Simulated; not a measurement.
# K3Na: bonding charge in real space

For K3Na at its listed geometry, this session asks how the density differs from that of free atoms, which states sit where, how expansion changes the bonding charge, how charge passes between sublattices and how the functional moves the density.

Program: an electronic-structure code. Level of theory: DFT r2SCAN, scalar-relativistic, plane waves, PAW. These are calculated values, not measurements.

### 1 The starting structure

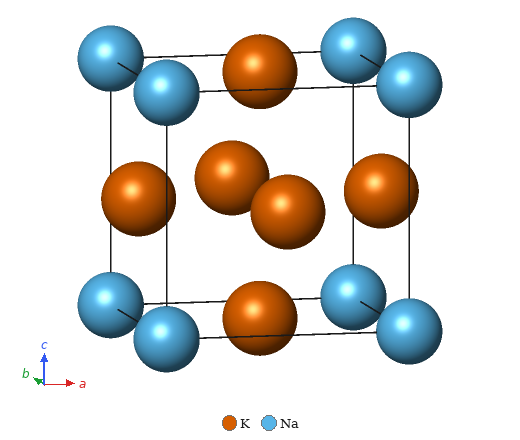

The starting structure, seen slightly off an axis (potassium orange, sodium blue). Atoms on the faces are drawn again on the opposite ones.

Structure file:

```cif
data_structure
_symmetry_space_group_name_H-M 'Pm-3m'
_symmetry_Int_Tables_number 221
_cell_length_a 6.3693
_cell_length_b 6.3693
_cell_length_c 6.3693
_cell_angle_alpha 90.000
_cell_angle_beta 90.000
_cell_angle_gamma 90.000
_cell_volume 258.39
loop_
_atom_site_label
_atom_site_type_symbol
_atom_site_symmetry_multiplicity
_atom_site_Wyckoff_symbol
_atom_site_fract_x
_atom_site_fract_y
_atom_site_fract_z
_atom_site_occupancy
K1 K 3 c 0.00000 0.50000 0.50000 1
Na1 Na 1 a 0.00000 0.00000 0.00000 1
```

The structure comes from the Materials Project (structure only).

### 2 Self-consistent density

Input file input.yaml:

```yaml
crystal:
  lattice:
    - [6.36932314, 0.0, 0.0]
    - [0.0, 6.36932314, 0.0]
    - [0.0, 0.0, 6.36932314]
  atoms:
    - { symbol: K, position: [0.0, 0.5, 0.5] }
    - { symbol: K, position: [0.5, 0.0, 0.5] }
    - { symbol: K, position: [0.5, 0.5, 0.0] }
    - { symbol: Na, position: [0.0, 0.0, 0.0] }
basis:
  ecutwfc: 500
  fft_grid_basis: typed
kpoints:
  mp_grid: { grid: [6, 6, 6] }
hamiltonian:
  xc: r2scan
  pseudopotentials: { kind: paw }
scf:
  occupations: { method: gaussian, width: 0.05 }
output:
  forces: true
  stress: true
  eigenvalues: true
  bader: true
  write_density: true
  volumetric_format: npy
  elf: true
```

Started as:

```bash
> dft run input.yaml --threads 1 --pin off --max-ram 2560MiB --backend cpu --events-out ev --progress --plain --runs-dir out
```

The log of the run, cut to the lines that bear on the results:

```text
Warning: RAYON_NUM_THREADS=1 ignored (pool sized by the plan → 1); use --threads N
[...]
Pseudopotentials: kind: paw
Pseudopotential: K, paw, valence charge 9, recommended cutoff 500 eV (meta_gga), K.paw
Pseudopotential: Na, paw, valence charge 9, recommended cutoff 500 eV (meta_gga), Na.paw
Functional definition: r2SCAN
[...]
Crystal: 4 atoms, lattice volume = 258.392 Å³
Basis set: ecut = 500 eV, 6619 PW (Γ), exchange–correlation on 192×192×192 points (64 copies of the dense FFT grid, shifted against one another)
Bands: 22, of which v1, the nominal top of the filled ones, is band 18 counted from 1 (17 counted from 0)
Symmetry: 48 space group operations
Space group: Pm-3m (ITA 221), of the structure as read, at distance tolerance 6.4e-5 Å
k-points: 20 of 216
[...]
SCF iter   1: F=—  HF=-6115.985928 eV  |F-HF|=—  |Δ(HF+E_count)|=         —  Δρ=3.51e-3  dr2=1.66e-2  dr2_τ=5.19e-4  ethr=1.77e-3  ⟨swp⟩=6.5  Hψ=2080  notcnv=0
[...]
SCF iter   6: F=-6115.979723 eV  HF=-6115.979723 eV  |F-HF|=1.57e-8  |Δ(HF+E_count)|=   5.18e-7  Δρ=2.57e-6  dr2=2.82e-8  dr2_τ=2.10e-9  ethr=2.78e-10  ⟨swp⟩=4.9  Hψ=2255  notcnv=0
[...]
SCF converged after 6 iterations
Free energy (F): -6115.979723 eV
[...]
E sigma→0 (E₀):  -6115.978058 eV
Entropy (-TS):   -0.003330 eV (-0.832 meV/atom)
Fermi energy:    1.752425 eV
[...]
--- Forces (eV/Å), atoms counted from 1 ---
  atom   1  K      0.00000000     0.00000000     0.00000000
  atom   2  K      0.00000000    -0.00000000     0.00000000
  atom   3  K      0.00000000     0.00000000     0.00000000
  atom   4  Na    -0.00000000     0.00000000     0.00000000
[...]
--- Stress (GPa, compression-positive) ---
        0.058824       0.000000       0.000000
        0.000000       0.058824       0.000000
        0.000000       0.000000       0.058824
  P = ⅓ Tr σ = 0.0588 GPa (0.588 kbar)
--- Band table (eV; the first three rows and the last of 20) ---
  k-point 0: bands = ["-54.0316", "-31.7590", "-31.7519", "-31.7519", "-24.4386", "-24.4386", "-24.4386", "-14.5039", "-14.5039", "-14.5039", "-14.4503", "-14.4503", "-14.4503", "-14.4327", "-14.4327", "-14.4327", "-0.7144", "2.4852", "3.2454", "3.2454", "3.2873", "3.2873"]
[...]
--- Bader charges: 4 sites ---
  site symbol  charge [e]  shift [e] shared [e]
     0      K      0.4903     0.0000     0.3714
     1      K      0.4903     0.0000     0.3714
     2      K      0.4903     0.0000     0.3714
     3     Na     -1.1142     0.0000    -1.1142
  maxima off the nuclei: 1, with 0.3567 electrons
  on the straight line to a nucleus their density falls by 3.1e-2 of itself; PAW files or a low cutoff
  can make one that falls by little (a run on other files and one at a higher cutoff tell): if they did, read the shared
  charge, to which what the maxima have on the atom's side is counted
  estimated error of the sums over rays = 2.4e-4 e
```

Wall time 55 s (1 thread of Arm Neoverse N1, shared host); peak memory 0.9 GiB.

### 3 Density, ELF and deformation density

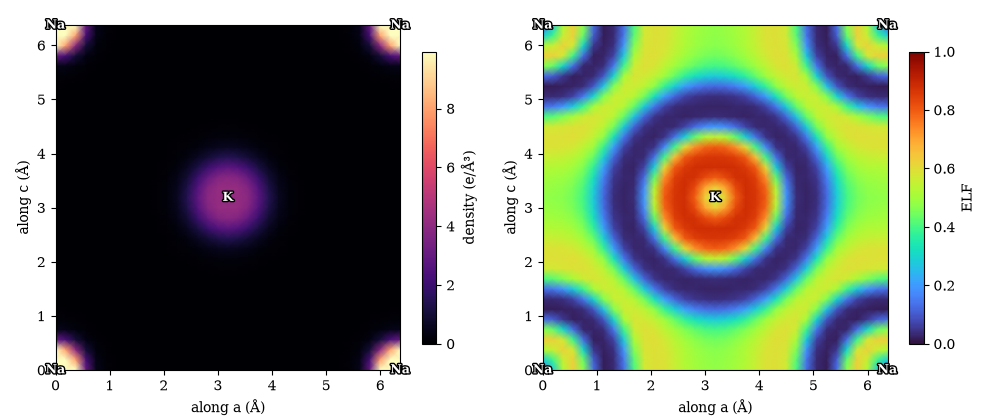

Density (left) and ELF (right) in a lattice plane of the grid's cell (edges 6.37 and 6.37 Å, at 0.000 of the third edge), which holds K and Na. Only atoms in the plane are labelled; the density scale stops at 9.94 e/Å³. Both are smooth fields of the valence electrons: close to the nuclei they are not physical.

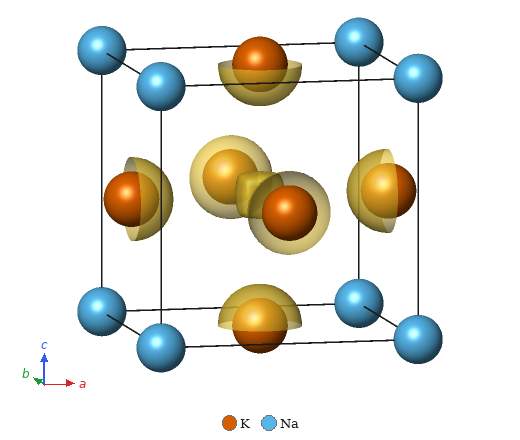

Surface of ELF = 0.71, drawn in one cell.

Outside the cores ELF peaks at 0.77 between the atoms, 3.2 Å from K.

The reference for the deformation density is the superposition of neutral spherical atoms (taken from a run stopped after its first cycle, not shown).

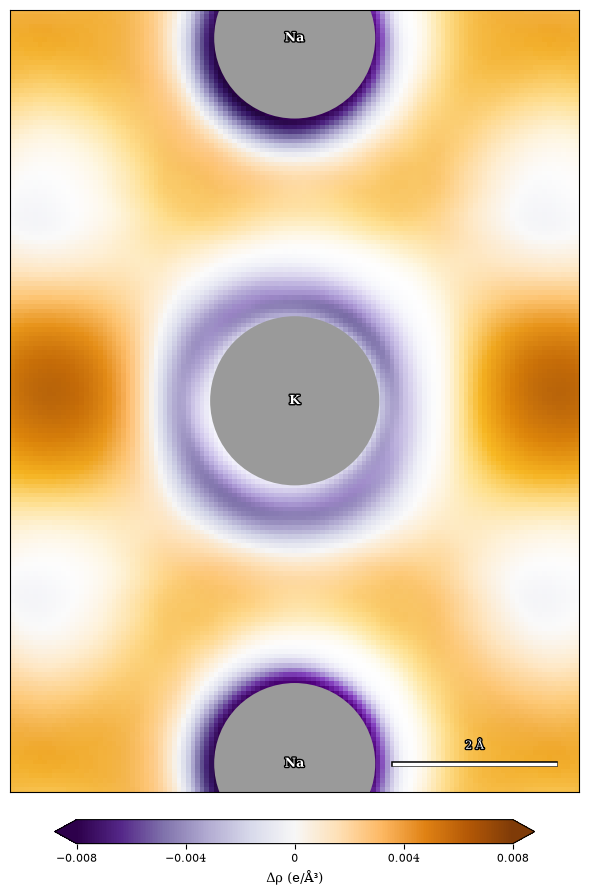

Deformation density (self-consistent density less superposed neutral spherical atoms): a map on the (101) plane of the conventional cell, with grey discs over the atomic cores.

*Describe the bonding charge.*

- K–K (4.50 Å): Δρ is about zero at the midpoint.
- K–Na (4.50 Å): Δρ is about zero at the midpoint.
- Outside the cores the largest gain is 0.007 e/Å³, 3.2 Å from a K nucleus, and the largest loss 0.008 e/Å³, at the edge of the Na core regions.
- The rearranged charge, half the integral of |Δρ|, is about 0.09 e an atom.

### 4 Densities by energy window

The windows are set from the levels of the base run, in eV from its Fermi level.

Changes to input.yaml since step 2:

```diff
@@ -20,9 +20,25 @@
   occupations: { method: gaussian, width: 0.05 }
+  n_extra_bands: 6
 output:
   forces: true
-  stress: true
+  stress: false
   eigenvalues: true
-  bader: true
-  write_density: true
+  bader: false
+  write_density: false
   volumetric_format: npy
-  elf: true
+  band_densities:
+    - { e_range: [-0.25, 0.25] }
+    - { e_range: [-1.2, 0.0] }
+    - { e_range: [-16.32, -16.15] }
+    - { e_range: [-26.22, -26.16] }
+  dos:
+    e_range: [-30, 8]
+    de: 0.02
+    method: { smearing: { sigma: 0.03, scheme: gaussian } }
+    projected: { site_lists: { K: [K], Na: [Na] } }
+checkpoint:
+  read: start.run
+  write: ck
+  compress: false
+  write_wavefunctions: false
+  write_every: 100000
```

Started as:

```bash
> dft run input.yaml --threads 1 --pin off --max-ram 2560MiB --backend cpu --events-out ev --progress --plain --runs-dir out
```

The log of the run, cut to the lines that bear on the results:

```text
Warning: RAYON_NUM_THREADS=1 ignored (pool sized by the plan → 1); use --threads N
scf.n_extra_bands = 6 over 18 filled bands (N_el = 36.0): the run solves 24 bands
[...]
[... 4 set-up lines as earlier in the session ...]
[...]
Crystal: 4 atoms, lattice volume = 258.392 Å³
Basis set: ecut = 500 eV, 6619 PW (Γ), exchange–correlation on 192×192×192 points (64 copies of the dense FFT grid, shifted against one another)
Bands: 24, of which v1, the nominal top of the filled ones, is band 18 counted from 1 (17 counted from 0)
[... 2 set-up lines as earlier in the session ...]
k-points: 20 of 216
[...]
SCF converged after 2 iterations
Free energy (F): -6115.979723 eV
[...]
E sigma→0 (E₀):  -6115.978058 eV
Entropy (-TS):   -0.003330 eV (-0.832 meV/atom)
Fermi energy:    1.752432 eV
[...]
--- Forces (eV/Å), atoms counted from 1 ---
  atom   1  K      0.00000000    -0.00000000    -0.00000000
  atom   2  K      0.00000000    -0.00000000    -0.00000000
  atom   3  K      0.00000000    -0.00000000     0.00000000
  atom   4  Na     0.00000000     0.00000000     0.00000000
[...]
--- Band table (eV; the first three rows and the last of 20) ---
[... band rows left out ...]
[...]
--- Band densities, each state counted as filled ---
  window                                       electrons  max residual (eV)  cut levels
  e_range: [-0.25, 0.25]                        1.222222             1.4e-4           0
  e_range: [-1.2, 0]                            2.750000             3.2e-6           0
  e_range: [-16.32, -16.15]                    18.000000             2.4e-6           0
  e_range: [-26.22, -26.16]                     6.000000             1.2e-6           0
```

It took 23 s on 1 thread of Arm Neoverse N1, shared host; peak memory 0.89 GiB.

```csv
window (eV from the Fermi level),what it holds,electrons a cell,main Löwdin character
−26.22 to −26.16 eV,a separate group of bands (semicore or deep states),6.00,Na 2p (over 95 %)
−16.32 to −16.15 eV,a separate group of bands (semicore or deep states),18.00,K 3p (over 95 %)
−1.2 to 0.0 eV,the filled states just under the Fermi level,2.75,K 4s (70 %) and Na 3s (25 %)
−0.25 to +0.25 eV,the states at the Fermi level,1.22,K 4s (75 %) and Na 3s (25 %)
```

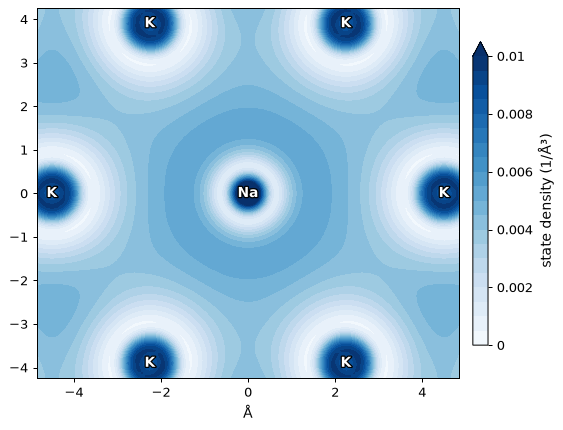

Density of the Kohn–Sham states from −1.2 to 0.0 eV about the Fermi level (the filled states just under the Fermi level), scaled to one electron a cell: a map on the (111) plane of the conventional cell.

*Describe these states.*

Löwdin projections on the PAW files' atomic orbitals give K 4s (70 %) and Na 3s (25 %). In space (atomic cells sized by Bader volumes) the density divides as Na about 50 % and K about 50 %. The states are spread widely through the cell.

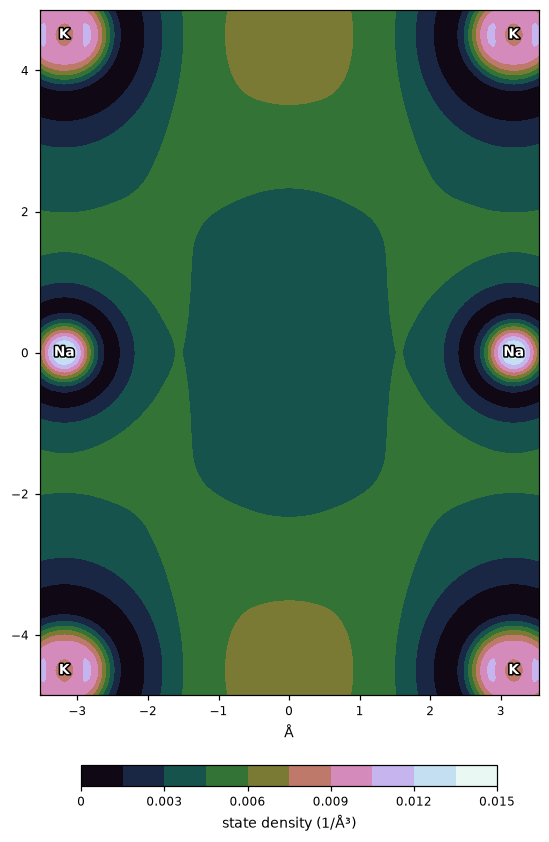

Density of the Kohn–Sham states from −0.25 to +0.25 eV about the Fermi level (the states at the Fermi level), scaled to one electron a cell: a map on the (101) plane of the conventional cell.

*Describe these states.*

Projected on a minimal set of atomic orbitals (Löwdin), they are K 4s (75 %) and Na 3s (25 %). In space (atomic cells sized by Bader volumes) the density divides as K about 50 % and Na about 50 %. The states are spread widely through the cell.

(Part 1 of 2 ends here.)
